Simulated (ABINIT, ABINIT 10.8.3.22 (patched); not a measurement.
## A GW run on MgS (Niningerite) in ABINIT, with inputs changed

Aim: change inputs of a GW run on MgS (Niningerite) and see what moves.

Main program and level: ABINIT 10.8.3.22 (patched build); LDA and many-body steps on it, plane waves.

## (1) Set-up

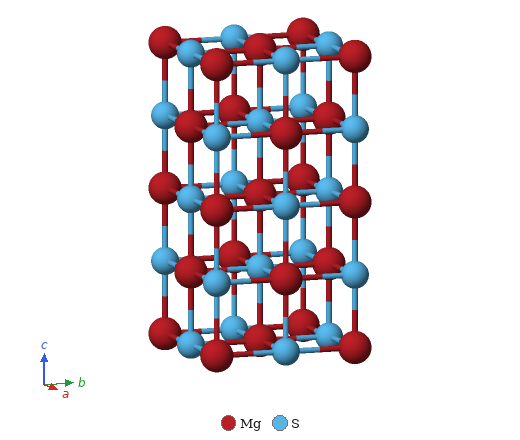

The starting structure, seen slightly off an axis (magnesium red, sulfur blue). 1×1×2 cells are drawn. This picture shows the conventional cell, with its axes. Some periodic images of atoms are drawn too.

The cell and positions come from the Crystallography Open Database and are kept as given unless a step says otherwise.

## (2) Screening, 4×4×4 mesh, 29 bands, screening to 108.8 eV

This step: ABINIT 10.8.3.22 (patched build); RPA screening on LDA, plane waves, norm-conserving pseudopotentials.

The RPA dielectric matrix is built and inverted for each q.

File run.abi:

```
acell 3*1.0 Angstrom
rprim 
  0.000000000000 2.601650000000 2.601650000000
  2.601650000000 0.000000000000 2.601650000000
  2.601650000000 2.601650000000 0.000000000000
ntypat 2
znucl 12 16
natom 2
typat 1 2
xred 
  0.000000000000 0.000000000000 0.000000000000
  0.500000000000 0.500000000000 0.500000000000
pp_dirpath "pseudos"
pseudos "Mg.upf, S.upf"
ecut 38
ngkpt 4 4 4
nshiftk 1
shiftk 0 0 0
kptopt 1
chksymbreak 0
istwfk *1
occopt 1
irdwfk 1
optdriver 3
nband 29
ecuteps 4
inclvkb 2
awtr 1
symchi 1
indata_prefix "in"
outdata_prefix "out"
tmpdata_prefix "tmp"
```

Started as:

```
> abinit run.abi > log
```

The program printed:

```text
.Version 10.8.3.22 of ABINIT. v10.8.2 released Aug 2026.

 Symmetries : space group Fm -3 m (#225); Bravais cF (face-center cubic)
[... echo of the input left out ...]
== DATASET  1 ==================================================================
-   mpi_nproc: 1, omp_nthreads: -1 (-1 if OMP is not activated)

--- !DatasetInfo
iteration_state: {dtset: 1, }
dimensions: {natom: 2, nkpt: 8, mband: 29, nsppol: 1, nspinor: 1, nspden: 1, mpw: 2698, }
cutoff_energies: {ecut:  38.0, pawecutdg:  -1.0, }
electrons: {nelect:   1.60000000E+01, charge:   0.00000000E+00, occopt:   1.00000000E+00, tsmear:   1.00000000E-02, }

 SCREENING: Calculation of the susceptibility and dielectric matrices

 Based on a program developped by R.W. Godby, V. Olevano, G. Onida, and L. Reining.
 Incorporated in ABINIT by V. Olevano, G.-M. Rignanese, and M. Torrent.
.Using double precision arithmetic ; gwpc =  8

[... cell and pseudopotentials left out ...]
--------------------------------------------------------------------------------

 ==== K-mesh for the wavefunctions ====
 Number of points in the irreducible wedge :     8
[... list of points left out ...]
 Together with 48 symmetry operations and time-reversal symmetry
 yields    64 points in the full Brillouin Zone.

 ==== Q-mesh for the screening function ====
 Number of points in the irreducible wedge :     8
[... list of points left out ...]
 Together with 48 symmetry operations and time-reversal symmetry
 yields    64 points in the full Brillouin Zone.

 setmesh: FFT mesh size selected  =    25x   25x   25
          total number of points  =        15625

 vcoul_init : cutoff-mode = AUXILIARY_FUNCTION
 q-points for optical limit:   1
     1)      0.000010    0.000020    0.000030

- screening: taking advantage of time-reversal symmetry
- Maximum band index for partially occupied states nbvw = 8
- Remaining bands to be divided among processors   nbcw = 21
- Number of bands treated by each node ~21

 Number of electrons calculated from density =   16.0000; Expected =   16.0000
 average of density, n =  0.067320
 r_s =    1.5249
 omega_plasma =   25.0282 [eV]

 calculating chi0 at frequencies [eV] :
  1    0.000000E+00    0.000000E+00
  2    0.000000E+00    2.502816E+01

--------------------------------------------------------------------------------
  q-point number  1        q = ( 0.000000, 0.000000, 0.000000) [r.l.u.]
--------------------------------------------------------------------------------
[... chi0 elements left out ...]
 For q-point:  0.000010 0.000020 0.000030
  dielectric constant =   6.5017
  dielectric constant without local fields =   7.5062

  Average fulfillment of the sum rule on Im[epsilon] for q-point    1 :     31.65  [%]
[... wings left out ...]
  q-point number  2        q = ( 0.250000, 0.000000, 0.000000) [r.l.u.]
--------------------------------------------------------------------------------
[... chi0 elements left out ...]
  Average fulfillment of the sum rule on Im[epsilon] for q-point    2 :     46.98  [%]

 [... 6 further q-points ...]
```

Run time: 5.5 s. Hardware: 1 MPI rank of Intel Xeon 6975P-C (Granite Rapids), shared host; peak memory 0.14 GiB.

This step gave:

| Property | Result |
| --- | --- |
| ε∞ with local fields, on this mesh, along the program's q direction | 6.502 |
| the same without local fields | 7.506 |
| plasma frequency | 25.03 eV |
| plane waves in the screening matrix | 89 |

Local fields lower ε∞ by 13 %. On a Γ-centred mesh this coarse the value itself is usually too large, while a short band sum pulls it down.

## (3) Base

The self-energy is evaluated for the states that the input lists, and the levels follow from it, in one-shot runs by the linearised quasiparticle equation.

This step: G0W0 on LDA, plane waves, norm-conserving pseudopotentials.

Edit run.abi of step 2 so:

```diff
@@ -23,8 +23,17 @@
 irdwfk 1
-optdriver 3
+optdriver 4
 nband 29
+gwcalctyp 0
+ecutsigx 38
+symsigma 1
+nkptgw 2
+kptgw 
+  0.0000000000 0.0000000000 0.0000000000
+  0.5000000000 0.5000000000 0.0000000000
+bdgw 
+  6 12
+  7 10
 ecuteps 4
-inclvkb 2
-awtr 1
-symchi 1
+irdscr 1
+ppmodel 1
 indata_prefix "in"
```

Started as:

```
> abinit run.abi > log
```

The program printed:

```text
.Version 10.8.3.22 of ABINIT. v10.8.2 released Aug 2026.

 Symmetries : space group Fm -3 m (#225); Bravais cF (face-center cubic)
[... echo of the input left out ...]
== DATASET  1 ==================================================================
-   mpi_nproc: 1, omp_nthreads: -1 (-1 if OMP is not activated)

--- !DatasetInfo
iteration_state: {dtset: 1, }
dimensions: {natom: 2, nkpt: 8, mband: 29, nsppol: 1, nspinor: 1, nspden: 1, mpw: 2698, }
cutoff_energies: {ecut:  38.0, pawecutdg:  -1.0, }
electrons: {nelect:   1.60000000E+01, charge:   0.00000000E+00, occopt:   1.00000000E+00, tsmear:   1.00000000E-02, }

 SIGMA: Calculation of the GW corrections

 Based on a program developped by R.W. Godby, V. Olevano, G. Onida, and L. Reining.
 Incorporated in ABINIT by V. Olevano, G.-M. Rignanese, and M. Torrent.
.Using double precision arithmetic ; gwpc =  8

[... cell and pseudopotentials left out ...]
--------------------------------------------------------------------------------

 ==== K-mesh for the wavefunctions ====
 Number of points in the irreducible wedge :     8
[... list of points left out ...]
 Together with 48 symmetry operations and time-reversal symmetry
 yields    64 points in the full Brillouin Zone.

 ==== Q-mesh for screening function ====
 Number of points in the irreducible wedge :     8
[... list of points left out ...]
 Together with 48 symmetry operations and time-reversal symmetry
 yields    64 points in the full Brillouin Zone.

 vcoul_init : cutoff-mode = AUXILIARY_FUNCTION
 q-points for optical limit:   1
     1)      0.000010    0.000020    0.000030
 setmesh: FFT mesh size selected  =    40x   40x   40
          total number of points  =        64000

 Number of electrons calculated from density =   16.0000; Expected =   16.0000
 average of density, n =  0.067320
 r_s =    1.5249
 omega_plasma =   25.0282 [eV]

 === KS Band Gaps ===
  >>>> For spin  1
   Minimum direct gap =   3.4763 [eV], located at k-point      :   0.0000  0.0000  0.0000
   Fundamental gap    =   2.5588 [eV], Top of valence bands at :   0.0000  0.0000  0.0000
                                       Bottom of conduction at :   0.5000  0.5000  0.0000
 SIGMA fundamental parameters:
 PLASMON POLE MODEL  1
 number of plane-waves for SigmaX                 2685
 number of plane-waves for SigmaC and W             89
 number of plane-waves for wavefunctions          2685
 number of bands                                    29
 number of independent spin polarizations            1
 number of spinorial components                      1
 number of k-points in IBZ                           8
 number of q-points in IBZ                           8
 number of symmetry operations                      48
 number of k-points in BZ                           64
 number of q-points in BZ                           64
 number of frequencies for dSigma/dE                 9
 frequency step for dSigma/dE [eV]                0.25
 number of omega for Sigma on real axis              0
 max omega for Sigma on real axis  [eV]           0.00
 zcut for avoiding poles [eV]                     0.10

 EPSILON^-1 parameters (SCR file):
 dimension of the eps^-1 matrix on file             89
 dimension of the eps^-1 matrix used                89
 number of plane-waves for wavefunctions          2685
 number of bands                                    29
 number of q-points in IBZ                           8
 number of frequencies                               2
 number of real frequencies                          1
 number of imag frequencies                          1

 matrix elements of self-energy operator (all in [eV])

 Perturbative Calculation

--- !SelfEnergy_ee
iteration_state: {dtset: 1, }
kpoint     : [   0.000,    0.000,    0.000, ]
spin       : 1
KS_gap     :    3.476
QP_gap     :    5.116
Delta_QP_KS:    1.640
data: !SigmaeeData |
     Band     E0 <VxcDFT>   SigX SigC(E0)      Z dSigC/dE  Sig(E)    E-E0       E
        6   4.124 -13.284 -16.382   2.438   0.786  -0.273 -13.802  -0.518   3.606
        7   4.124 -13.284 -16.382   2.438   0.786  -0.273 -13.802  -0.518   3.606
        8   4.124 -13.284 -16.382   2.438   0.786  -0.273 -13.802  -0.518   3.606
        9   7.600 -11.356  -6.443  -3.530   0.812  -0.232 -10.234   1.122   8.723
       10  11.957  -9.766  -4.442  -3.746   0.815  -0.227  -8.480   1.286  13.243
       11  11.957  -9.766  -4.442  -3.746   0.815  -0.227  -8.480   1.286  13.243
       12  11.957  -9.766  -4.442  -3.746   0.815  -0.227  -8.480   1.286  13.243

--- !SelfEnergy_ee
iteration_state: {dtset: 1, }
kpoint     : [   0.500,    0.500,    0.000, ]
spin       : 1
KS_gap     :    4.261
QP_gap     :    6.088
Delta_QP_KS:    1.827
data: !SigmaeeData |
     Band     E0 <VxcDFT>   SigX SigC(E0)      Z dSigC/dE  Sig(E)    E-E0       E
        7   2.422 -12.459 -16.032   2.762   0.780  -0.282 -13.091  -0.632   1.790
        8   2.422 -12.459 -16.032   2.762   0.780  -0.282 -13.091  -0.632   1.790
        9   6.683 -10.852  -6.192  -3.201   0.819  -0.221  -9.656   1.195   7.878
       10   8.392  -8.957  -4.414  -3.335   0.824  -0.213  -7.961   0.996   9.387

== END DATASET(S) ==============================================================
================================================================================

 -outvars: echo values of variables after computation  --------
           etotal      0.0000000000E+00
            nband          29
             nkpt           8
          spgroup         225
 [... the other variables as echoed above ...]

 Calculation completed.
```

Run time: 2.9 s. Hardware: 1 MPI rank; peak memory 0.18 GiB.

Numbers from this step:

```
G0W0 gap on the points computed              : 4.272 eV
starting gap on the mesh                     : 2.559 eV
k of the valence top                         : 0, 0, 0
k of the conduction bottom                   : 0.5, 0.5, 0
Z at the valence top                         : 0.786
Z at the conduction bottom                   : 0.819
least direct G0W0 gap on the computed points : 5.117 eV
```

The gap on the mesh goes from 2.56 eV to 4.27 eV, a correction of +1.71 eV.

## (4) No symmetry in the self-energy

Edit run.abi of step 3 so:

```diff
@@ -27,3 +27,3 @@
 ecutsigx 38
-symsigma 1
+symsigma 0
 nkptgw 2
```

Started as:

```
> abinit run.abi > log
```

The program printed:

```text
.Version 10.8.3.22 of ABINIT. v10.8.2 released Aug 2026.

 Symmetries : space group Fm -3 m (#225); Bravais cF (face-center cubic)
[... echo of the input left out ...]
== DATASET  1 ==================================================================
-   mpi_nproc: 1, omp_nthreads: -1 (-1 if OMP is not activated)

--- !DatasetInfo
iteration_state: {dtset: 1, }
dimensions: {natom: 2, nkpt: 8, mband: 29, nsppol: 1, nspinor: 1, nspden: 1, mpw: 2698, }
cutoff_energies: {ecut:  38.0, pawecutdg:  -1.0, }
electrons: {nelect:   1.60000000E+01, charge:   0.00000000E+00, occopt:   1.00000000E+00, tsmear:   1.00000000E-02, }

 SIGMA: Calculation of the GW corrections

 Based on a program developped by R.W. Godby, V. Olevano, G. Onida, and L. Reining.
 Incorporated in ABINIT by V. Olevano, G.-M. Rignanese, and M. Torrent.
.Using double precision arithmetic ; gwpc =  8

[... cell and pseudopotentials left out ...]
--------------------------------------------------------------------------------

 ==== K-mesh for the wavefunctions ====
 Number of points in the irreducible wedge :     8
[... list of points left out ...]
 Together with 48 symmetry operations and time-reversal symmetry
 yields    64 points in the full Brillouin Zone.

 ==== Q-mesh for screening function ====
 Number of points in the irreducible wedge :     8
[... list of points left out ...]
 Together with 48 symmetry operations and time-reversal symmetry
 yields    64 points in the full Brillouin Zone.

 vcoul_init : cutoff-mode = AUXILIARY_FUNCTION
 q-points for optical limit:   1
     1)      0.000010    0.000020    0.000030
 setmesh: FFT mesh size selected  =    40x   40x   40
          total number of points  =        64000

 Number of electrons calculated from density =   16.0000; Expected =   16.0000
[...]
number of omega for Sigma on real axis              0
 max omega for Sigma on real axis  [eV]           0.00
 zcut for avoiding poles [eV]                     0.10

 EPSILON^-1 parameters (SCR file):
 dimension of the eps^-1 matrix on file             89
 dimension of the eps^-1 matrix used                89
 number of plane-waves for wavefunctions          2685
 number of bands                                    29
 number of q-points in IBZ                           8
 number of frequencies                               2
 number of real frequencies                          1
 number of imag frequencies                          1

 matrix elements of self-energy operator (all in [eV])

 Perturbative Calculation

--- !SelfEnergy_ee
iteration_state: {dtset: 1, }
kpoint     : [   0.000,    0.000,    0.000, ]
spin       : 1
KS_gap     :    3.476
QP_gap     :    5.117
Delta_QP_KS:    1.641
data: !SigmaeeData |
     Band     E0 <VxcDFT>   SigX SigC(E0)      Z dSigC/dE  Sig(E)    E-E0       E
        6   4.124 -13.284 -16.382   2.440   0.786  -0.273 -13.801  -0.517   3.607
        7   4.124 -13.284 -16.382   2.438   0.786  -0.273 -13.802  -0.518   3.606
        8   4.124 -13.284 -16.382   2.437   0.786  -0.273 -13.803  -0.519   3.605
[...]
--- !SelfEnergy_ee
iteration_state: {dtset: 1, }
kpoint     : [   0.500,    0.500,    0.000, ]
spin       : 1
KS_gap     :    4.261
QP_gap     :    6.087
Delta_QP_KS:    1.827
data: !SigmaeeData |
     Band     E0 <VxcDFT>   SigX SigC(E0)      Z dSigC/dE  Sig(E)    E-E0       E
[...]
9   6.683 -10.852  -6.192  -3.201   0.819  -0.221  -9.656   1.195   7.878
       10   8.392  -8.957  -4.414  -3.335   0.824  -0.213  -7.961   0.996   9.387

== END DATASET(S) ==============================================================
================================================================================

 -outvars: echo values of variables after computation  --------
           etotal      0.0000000000E+00
            nband          29
             nkpt           8
          spgroup         225
 [... the other variables as echoed above ...]

 Calculation completed.
```

The job ended after 12 s (1 MPI rank; peak memory 0.18 GiB).

Numbers from this step:

| Item | Value |
| --- | --- |
| G0W0 gap on the points computed | 4.271 eV |
| starting gap on the mesh | 2.559 eV |
| k of the valence top | 0, 0, 0 |
| k of the conduction bottom | 0.5, 0.5, 0 |
| Z at the valence top | 0.786 |
| Z at the conduction bottom | 0.819 |
| least direct G0W0 gap on the computed points | 5.116 eV |

Against G0W0 in ABINIT (4×4×4 mesh, 29 bands, screening to 108.8 eV, Godby-Needs plasmon pole), the gap moves by −0.001 eV.

## (5) Smaller part of the screening matrix

Edit run.abi of step 4 so:

```diff
@@ -27,3 +27,3 @@
 ecutsigx 38
-symsigma 0
+symsigma 1
 nkptgw 2
@@ -35,3 +35,3 @@
   7 10
-ecuteps 4
+ecuteps 2
 irdscr 1
```

Started as:

```
> abinit run.abi > log
```

The program printed:

```text
.Version 10.8.3.22 of ABINIT. v10.8.2 released Aug 2026.

 Symmetries : space group Fm -3 m (#225); Bravais cF (face-center cubic)
[... echo of the input left out ...]
== DATASET  1 ==================================================================
-   mpi_nproc: 1, omp_nthreads: -1 (-1 if OMP is not activated)

--- !DatasetInfo
iteration_state: {dtset: 1, }
dimensions: {natom: 2, nkpt: 8, mband: 29, nsppol: 1, nspinor: 1, nspden: 1, mpw: 2698, }
cutoff_energies: {ecut:  38.0, pawecutdg:  -1.0, }
electrons: {nelect:   1.60000000E+01, charge:   0.00000000E+00, occopt:   1.00000000E+00, tsmear:   1.00000000E-02, }

 SIGMA: Calculation of the GW corrections

 Based on a program developped by R.W. Godby, V. Olevano, G. Onida, and L. Reining.
 Incorporated in ABINIT by V. Olevano, G.-M. Rignanese, and M. Torrent.
.Using double precision arithmetic ; gwpc =  8

[... cell and pseudopotentials left out ...]
--------------------------------------------------------------------------------

 ==== K-mesh for the wavefunctions ====
 Number of points in the irreducible wedge :     8
[... list of points left out ...]
 Together with 48 symmetry operations and time-reversal symmetry
 yields    64 points in the full Brillouin Zone.

 ==== Q-mesh for screening function ====
 Number of points in the irreducible wedge :     8
[... list of points left out ...]
 Together with 48 symmetry operations and time-reversal symmetry
 yields    64 points in the full Brillouin Zone.

 vcoul_init : cutoff-mode = AUXILIARY_FUNCTION
 q-points for optical limit:   1
     1)      0.000010    0.000020    0.000030
 setmesh: FFT mesh size selected  =    40x   40x   40
          total number of points  =        64000

 Number of electrons calculated from density =   16.0000; Expected =   16.0000
[...]
number of omega for Sigma on real axis              0
 max omega for Sigma on real axis  [eV]           0.00
 zcut for avoiding poles [eV]                     0.10

 EPSILON^-1 parameters (SCR file):
 dimension of the eps^-1 matrix on file             89
 dimension of the eps^-1 matrix used                27
 number of plane-waves for wavefunctions          2685
 number of bands                                    29
 number of q-points in IBZ                           8
 number of frequencies                               2
 number of real frequencies                          1
 number of imag frequencies                          1

 matrix elements of self-energy operator (all in [eV])

 Perturbative Calculation

--- !SelfEnergy_ee
iteration_state: {dtset: 1, }
kpoint     : [   0.000,    0.000,    0.000, ]
spin       : 1
KS_gap     :    3.476
QP_gap     :    5.013
Delta_QP_KS:    1.537
data: !SigmaeeData |
     Band     E0 <VxcDFT>   SigX SigC(E0)      Z dSigC/dE  Sig(E)    E-E0       E
        6   4.124 -13.284 -16.382   2.541   0.796  -0.257 -13.727  -0.443   3.681
        7   4.124 -13.284 -16.382   2.541   0.796  -0.257 -13.727  -0.443   3.681
        8   4.124 -13.284 -16.382   2.541   0.796  -0.257 -13.727  -0.443   3.681
[...]
--- !SelfEnergy_ee
iteration_state: {dtset: 1, }
kpoint     : [   0.500,    0.500,    0.000, ]
spin       : 1
KS_gap     :    4.261
QP_gap     :    6.035
Delta_QP_KS:    1.774
data: !SigmaeeData |
     Band     E0 <VxcDFT>   SigX SigC(E0)      Z dSigC/dE  Sig(E)    E-E0       E
[...]
9   6.683 -10.852  -6.192  -3.224   0.821  -0.218  -9.672   1.179   7.862
       10   8.392  -8.957  -4.414  -3.386   0.825  -0.212  -8.003   0.955   9.346

== END DATASET(S) ==============================================================
================================================================================

 -outvars: echo values of variables after computation  --------
           etotal      0.0000000000E+00
            nband          29
             nkpt           8
          spgroup         225
 [... the other variables as echoed above ...]

 Calculation completed.
```

Elapsed: 2.2 s, on 1 MPI rank; peak memory 0.18 GiB.

This step gave:

```
G0W0 gap on the points computed              : 4.181 eV
starting gap on the mesh                     : 2.559 eV
k of the valence top                         : 0, 0, 0
k of the conduction bottom                   : 0.5, 0.5, 0
Z at the valence top                         : 0.796
Z at the conduction bottom                   : 0.821
least direct G0W0 gap on the computed points : 5.014 eV
```

[end of part 1 of 2]

[Paths, hosts, dates, memory and timing lines, banners, echoed tables and standing remarks are left out of the program output.]

[Logs are printed without paths, hosts, clocks, repeated set-up lines and the standing remarks that a program may print on its own settings, such as how far it seeks lower states.]

[Runs of the session that timed out or met a known fault of the program may be left out.]

[Hosts, paths, dates, database ids (printed as entryN), source tags and the programs' standing remarks are cut or masked in the printed files.]

[G0W0 gaps are taken among the corrected bands and points alone; a level outside them can change the order at an edge.]

[Where the unnamed code stands beside ABINIT at settings called matched, ABINIT's density can come from a denser mesh and the files from another edition; pairs whose starting gaps differed by over 0.03 eV were left out, so agreement reads better than it is.]
